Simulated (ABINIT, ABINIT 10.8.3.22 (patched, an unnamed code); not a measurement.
## Quasiparticle gap of Diamond (Fd-3m, 2 atoms a cell) in ABINIT

Wanted: ground state, empty states, screening and self-energy for Diamond (Fd-3m, 2 atoms a cell).

Method: LDA and many-body steps on it, plane waves, in ABINIT 10.8.3.22 (patched build).

**Experimental background.**

- Gap 5.5 eV: band gap, experimental literature value; bulk crystal (quoted in “Fermi level pinning by defects can explain the large reported carbon 1s binding energy variations in diamond”, 2019, arxiv:1902.02958).

- Gap 5.47 eV: experimental band gap used as input; bulk crystal (quoted in “Enhanced Electron Emission Performance and Air‐Surface Stability in ScO‐Terminated Diamond for Thermionic Energy Converters”, 2024, pmc:11600692).

This is a report of a sequence of runs, with most program output left out.

### Step 1. The structure

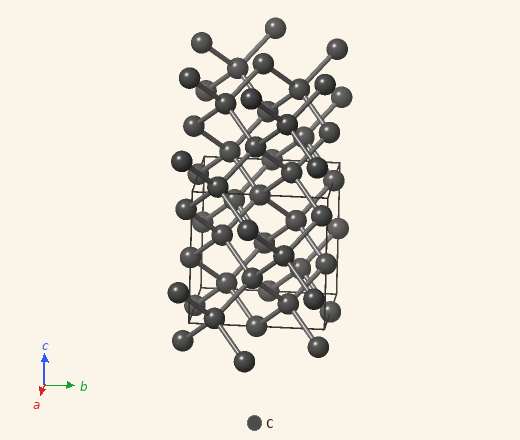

Start, viewed slightly off an axis; carbon dark grey. 2×1×2 cells are drawn. This picture shows the conventional cell, with its axes. Some periodic images of atoms are drawn too.

Coordinates:

```cif
data_structure
_symmetry_space_group_name_H-M 'Fd-3m:1'
_symmetry_Int_Tables_number 227
_cell_length_a 3.5667
_cell_length_b 3.5667
_cell_length_c 3.5667
_cell_angle_alpha 90.000
_cell_angle_beta 90.000
_cell_angle_gamma 90.000
_cell_volume 45.37
loop_
_atom_site_label
_atom_site_type_symbol
_atom_site_symmetry_multiplicity
_atom_site_Wyckoff_symbol
_atom_site_fract_x
_atom_site_fract_y
_atom_site_fract_z
_atom_site_occupancy
C1 C 8 b 0.00000 0.00000 0.50000 1
```

The cell and positions come from the Crystallography Open Database and are kept as given unless a step says otherwise.

### Step 2. Ground state

This step: ABINIT 10.8.3.22 (patched build); DFT, LDA, plane waves, norm-conserving pseudopotentials.

The ground-state density comes first.

run.abi reads:

```
acell 3*1.0 Angstrom
rprim 
  -0.000000000000 1.783370000000 1.783370000000
  1.783370000000 -0.000000000000 1.783370000000
  1.783370000000 1.783370000000 0.000000000000
ntypat 1
znucl 6
natom 2
typat 1 1
xred 
  -0.000000000000 0.000000000000 0.000000000000
  0.250000000000 0.250000000000 0.250000000000
pp_dirpath "pseudos"
pseudos "C.upf"
ecut 37
ngkpt 10 10 10
nshiftk 1
shiftk 0 0 0
kptopt 1
chksymbreak 0
nband 9
occopt 1
tolvrs 1e-10
nstep 60
prtwf 0
optforces 0
optstress 0
indata_prefix "in"
outdata_prefix "out"
tmpdata_prefix "tmp"
```

Run with:

```sh
> abinit run.abi > log
```

It took 7.5 s on 1 MPI rank of Arm Neoverse V1, shared host; peak memory 0.06 GiB.

This step gave:

```yaml
total_energy: -328.2734 eV
gap: 4.179 eV
k_of_the_valence_top: 0, 0, 0
k_of_the_conduction_bottom: 0.4, 0.4, 0
least_direct_gap: 5.561 eV
```

The gap is indirect, with the least direct gap 1.38 eV higher.

### Step 3. Bands along the symmetry lines

The cheap functional maps the bands first; the places of the edges decide which points the dearer methods must see.

run.abi reads:

```
acell 3*1.0 Angstrom
rprim 
  -0.000000000000 1.783370000000 1.783370000000
  1.783370000000 -0.000000000000 1.783370000000
  1.783370000000 1.783370000000 0.000000000000
ntypat 1
znucl 6
natom 2
typat 1 1
xred 
  -0.000000000000 0.000000000000 0.000000000000
  0.250000000000 0.250000000000 0.250000000000
pp_dirpath "pseudos"
pseudos "C.upf"
ecut 37
iscf -2
irdden 1
kptopt 0
nkpt 50
kpt 
  0.00000000 0.00000000 0.00000000
  0.06250000 0.00000000 0.06250000
  0.12500000 0.00000000 0.12500000
  0.18750000 0.00000000 0.18750000
  0.25000000 0.00000000 0.25000000
  0.31250000 0.00000000 0.31250000
  0.37500000 0.00000000 0.37500000
  0.43750000 0.00000000 0.43750000
  0.50000000 0.00000000 0.50000000
  0.51562500 0.03125000 0.51562500
  0.53125000 0.06250000 0.53125000
  0.54687500 0.09375000 0.54687500
  0.56250000 0.12500000 0.56250000
  0.57812500 0.15625000 0.57812500
  0.59375000 0.18750000 0.59375000
  0.60937500 0.21875000 0.60937500
  0.62500000 0.25000000 0.62500000
  0.37500000 0.37500000 0.75000000
  0.32812500 0.32812500 0.65625000
  0.28125000 0.28125000 0.56250000
  0.23437500 0.23437500 0.46875000
  0.18750000 0.18750000 0.37500000
  0.14062500 0.14062500 0.28125000
  0.09375000 0.09375000 0.18750000
  0.04687500 0.04687500 0.09375000
  0.00000000 0.00000000 0.00000000
  0.06250000 0.06250000 0.06250000
  0.12500000 0.12500000 0.12500000
  0.18750000 0.18750000 0.18750000
  0.25000000 0.25000000 0.25000000
  0.31250000 0.31250000 0.31250000
  0.37500000 0.37500000 0.37500000
  0.43750000 0.43750000 0.43750000
  0.50000000 0.50000000 0.50000000
  0.50000000 0.46875000 0.53125000
  0.50000000 0.43750000 0.56250000
  0.50000000 0.40625000 0.59375000
  0.50000000 0.37500000 0.62500000
  0.50000000 0.34375000 0.65625000
  0.50000000 0.31250000 0.68750000
  0.50000000 0.28125000 0.71875000
  0.50000000 0.25000000 0.75000000
  0.50000000 0.21875000 0.71875000
  0.50000000 0.18750000 0.68750000
  0.50000000 0.15625000 0.65625000
  0.50000000 0.12500000 0.62500000
  0.50000000 0.09375000 0.59375000
  0.50000000 0.06250000 0.56250000
  0.50000000 0.03125000 0.53125000
  0.50000000 0.00000000 0.50000000
istwfk *1
nband 11
nbdbuf 2
tolwfr 1e-08
nstep 40
prtwf 0
prtvol 0
indata_prefix "in"
outdata_prefix "out"
tmpdata_prefix "tmp"
```

Run with:

```sh
> abinit run.abi > log
```

Wall time 5.4 s (1 MPI rank); peak memory 0.06 GiB.

Numbers from this step:

| Property | Result |
| --- | --- |
| gap | 4.142 eV |
| k of the valence top | 0, 0, 0 |
| k of the conduction bottom | 0.375, 0, 0.375 |
| least direct gap | 5.561 eV |

The gap is 4.142 eV, −0.036 eV from the run before at this level.

The electronic bands at the labelled points (eV, zero at the top of the highest filled band; v1 is the highest filled band, c1 the lowest empty one):

```csv
point,v4,v3,v2,v1,c1,c2,c3,c4
Γ,-21.35,0.00,0.00,0.00,5.56,5.56,5.56,13.52
X,-12.64,-12.64,-6.32,-6.32,4.76,4.76,16.62,16.62
U,-12.79,-11.61,-9.38,-5.38,5.67,10.70,14.24,15.52
jump to K,-12.79,-11.61,-9.38,-5.38,5.67,10.70,14.24,15.52
Γ,-21.35,0.00,0.00,0.00,5.56,5.56,5.56,13.52
L,-15.51,-13.39,-2.81,-2.81,8.43,8.43,9.04,15.40
W,-11.80,-11.80,-8.38,-8.38,10.50,10.50,12.35,12.35
X,-12.64,-12.64,-6.32,-6.32,4.76,4.76,16.62,16.62
```

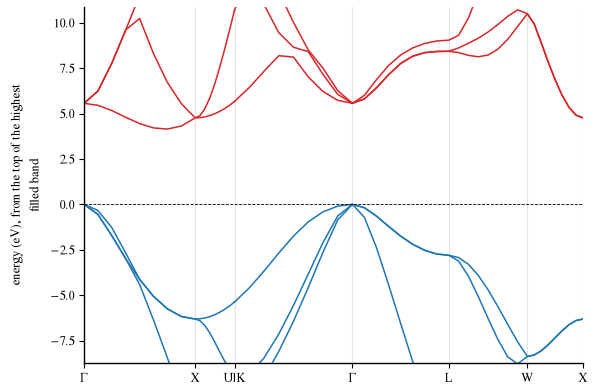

Electronic bands along the path; lines of filled and empty bands in two colours.

### Step 4. Empty states on the mesh, 6×6×6 mesh, 29 bands

The sums over transitions need many empty states on a uniform mesh; this step solves for them.

run.abi reads:

```
acell 3*1.0 Angstrom
rprim 
  -0.000000000000 1.783370000000 1.783370000000
  1.783370000000 -0.000000000000 1.783370000000
  1.783370000000 1.783370000000 0.000000000000
ntypat 1
znucl 6
natom 2
typat 1 1
xred 
  -0.000000000000 0.000000000000 0.000000000000
  0.250000000000 0.250000000000 0.250000000000
pp_dirpath "pseudos"
pseudos "C.upf"
ecut 37
ngkpt 6 6 6
nshiftk 1
shiftk 0 0 0
kptopt 1
chksymbreak 0
iscf -2
irdden 1
istwfk *1
nband 29
nbdbuf 4
tolwfr 1e-09
nstep 60
prtvol 0
indata_prefix "in"
outdata_prefix "out"
tmpdata_prefix "tmp"
```

Run with:

```sh
> abinit run.abi > log
```

Wall time 5.5 s (1 MPI rank); peak memory 0.06 GiB.

Numbers from this step:

```
gap                                                           : 4.162 eV
k of the valence top                                          : 0, 0, 0
k of the conduction bottom                                    : 0.3333, 0.3333, 0
least direct gap                                              : 5.561 eV
k points computed                                             : 16
lowest point of the top converged band, above the valence top : 67.3667 eV
```

On this mesh the gap is 4.162 eV.

### Step 5. Screening, 6×6×6 mesh, 25 bands, screening to 119.7 eV

The RPA dielectric matrix is built and inverted for each q.

This step: RPA screening on LDA, plane waves, norm-conserving pseudopotentials.

Edit run.abi of step 4 so:

```diff
@@ -20,10 +20,11 @@
 chksymbreak 0
-iscf -2
-irdden 1
 istwfk *1
-nband 29
-nbdbuf 4
-tolwfr 1e-09
-nstep 60
-prtvol 0
+occopt 1
+irdwfk 1
+optdriver 3
+nband 25
+ecuteps 4.4
+inclvkb 2
+awtr 1
+symchi 1
 indata_prefix "in"
```

Run with:

```sh
> abinit run.abi > log
```

The job ended after 11 s (1 MPI rank; peak memory 0.11 GiB).

This step gave:

```
ε∞ with local fields, on this mesh, along the program's q direction : 5.973
the same without local fields                                       : 6.221
plasma frequency                                                    : 31.18 eV
plane waves in the screening matrix                                 : 27
```

Local fields lower ε∞ by 4 %. On a Γ-centred mesh this coarse the value itself is usually too large, while a short band sum pulls it down.

### Step 6. Self-energy, 6×6×6 mesh, 25 bands, screening to 119.7 eV

The self-energy is evaluated for the states that the input lists, and the levels follow from it, in one-shot runs by the linearised quasiparticle equation.

This step: G0W0 on LDA, plane waves, norm-conserving pseudopotentials.

Edit run.abi of step 5 so:

```diff
@@ -23,8 +23,17 @@
 irdwfk 1
-optdriver 3
+optdriver 4
 nband 25
+gwcalctyp 0
+ecutsigx 37
+symsigma 1
+nkptgw 2
+kptgw 
+  0.0000000000 0.0000000000 0.0000000000
+  0.3333333333 0.3333333333 0.0000000000
+bdgw 
+  2 7
+  3 6
 ecuteps 4.4
-inclvkb 2
-awtr 1
-symchi 1
+irdscr 1
+ppmodel 1
 indata_prefix "in"
```

Run with:

```sh
> abinit run.abi > log
```

It took 2.3 s on 1 MPI rank; peak memory 0.13 GiB.

This step gave:

```
G0W0 gap on the points computed              : 5.388 eV
starting gap on the mesh                     : 4.162 eV
k of the valence top                         : 0, 0, 0
k of the conduction bottom                   : 0.3333, 0.3333, 0
Z at the valence top                         : 0.835
Z at the conduction bottom                   : 0.844
least direct G0W0 gap on the computed points : 7.195 eV
```

The gap on the mesh goes from 4.16 eV to 5.39 eV, a correction of +1.23 eV.

Limits: finite bands, cutoff and mesh; coarse k mesh. v1 is the top filled band, c1 the lowest empty one. The levels before and after the correction (eV, zero at the valence-band top of each column):

|  | conduction bottom | valence top |
| --- | --- | --- |
| Kohn-Sham | 4.16 | 0.00 |
| G0W0 | 5.39 | 0.00 |

|  | level | energy (eV) |
| --- | --- | --- |
| Kohn-Sham | Γ v3-v1 | 0.000 |
| Kohn-Sham | Γ c1-c3 | 5.561 |
| Kohn-Sham | (0.333 0.333 0) v2-v1 | -5.326 |
| Kohn-Sham | (0.333 0.333 0) c1 | 4.162 |
| Kohn-Sham | (0.333 0.333 0) c2 | 7.721 |
| G0W0 | Γ v3-v1 | 0.000 |
| G0W0 | Γ c1-c3 | 7.195 |
| G0W0 | (0.333 0.333 0) v2-v1 | -5.743 |
| G0W0 | (0.333 0.333 0) c1 | 5.388 |
| G0W0 | (0.333 0.333 0) c2 | 9.001 |

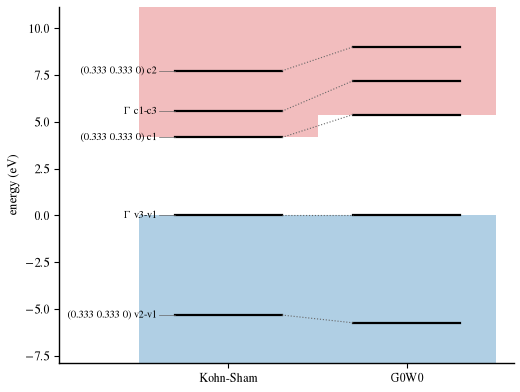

Levels before and after the correction. Shaded: valence and conduction bands.

### Step 7. Where the time went

Times are wall times on 1 MPI rank of Arm Neoverse V1, shared host, good to a factor of about two.

```csv
step,time,share,memory (GiB)
ground state,7.5 s,24 %,0.06
bands along the symmetry lines,5.4 s,17 %,0.06
empty states on the mesh,5.5 s,17 %,0.06
screening,11 s,34 %,0.11
self-energy,2.3 s,7 %,0.13
```

### Step 8. Results

| Item | Value |
| --- | --- |
| LDA gap | 4.14 eV, indirect |
| G0W0 gap on the mesh | 5.39 eV |
| GW settings | 6×6×6 mesh, 25 bands, screening to 119.7 eV, Godby-Needs plasmon pole |
| known limits | not at the basis limit; coarse k mesh |

In words: G0W0 moves the gap on the mesh from 4.16 eV to 5.39 eV (+1.23 eV), with Z of 0.83 and 0.84 at the edges. Local fields lower the RPA ε∞ on this mesh from 6.22 to 5.97; a Γ-centred mesh this coarse tends to raise both, most where the direct gap is narrow, while a short band sum lowers them. Only 2 of the mesh's irreducible points were corrected, so a valley elsewhere could overtake. Against experiment, by G0W0@LDA: the gap of 5.37 eV lies −0.13 eV from the measured 5.5 eV (kind not stated, quoted 2019); the gap of 5.37 eV lies −0.10 eV from the measured 5.47 eV (kind not stated, quoted 2024). The calculation has static nuclei and no excitons; a measured gap holds zero-point and thermal motion, which mostly lowers it. Bands and cutoff are finite, so the gap is not at the basis limit. The miss can reach some tenths of an eV and take either sign; the mesh is an error of its own. In the G0W0 run levels were corrected at 2 k points alone, so a gap called «on the mesh» is the least over those, and an edge elsewhere would be missed. The 6×6×6 mesh is coarse for this cell, which bears on the long-range parts of exchange and screening.

[Paths, hosts, dates, memory and timing lines, banners, echoed tables and standing remarks are left out of the program output.]

[Logs are printed without paths, hosts, clocks, repeated set-up lines and the standing remarks that a program may print on its own settings, such as how far it seeks lower states.]

[Runs of the session that timed out or met a known fault of the program may be left out.]

[Hosts, paths, dates, database ids (printed as entryN), source tags and the programs' standing remarks are cut or masked in the printed files.]

[G0W0 gaps are taken among the corrected bands and points alone; a level outside them can change the order at an edge.]

[Where the unnamed code stands beside ABINIT at settings called matched, ABINIT's density can come from a denser mesh and the files from another edition; pairs whose starting gaps differed by over 0.03 eV were left out, so agreement reads better than it is.]
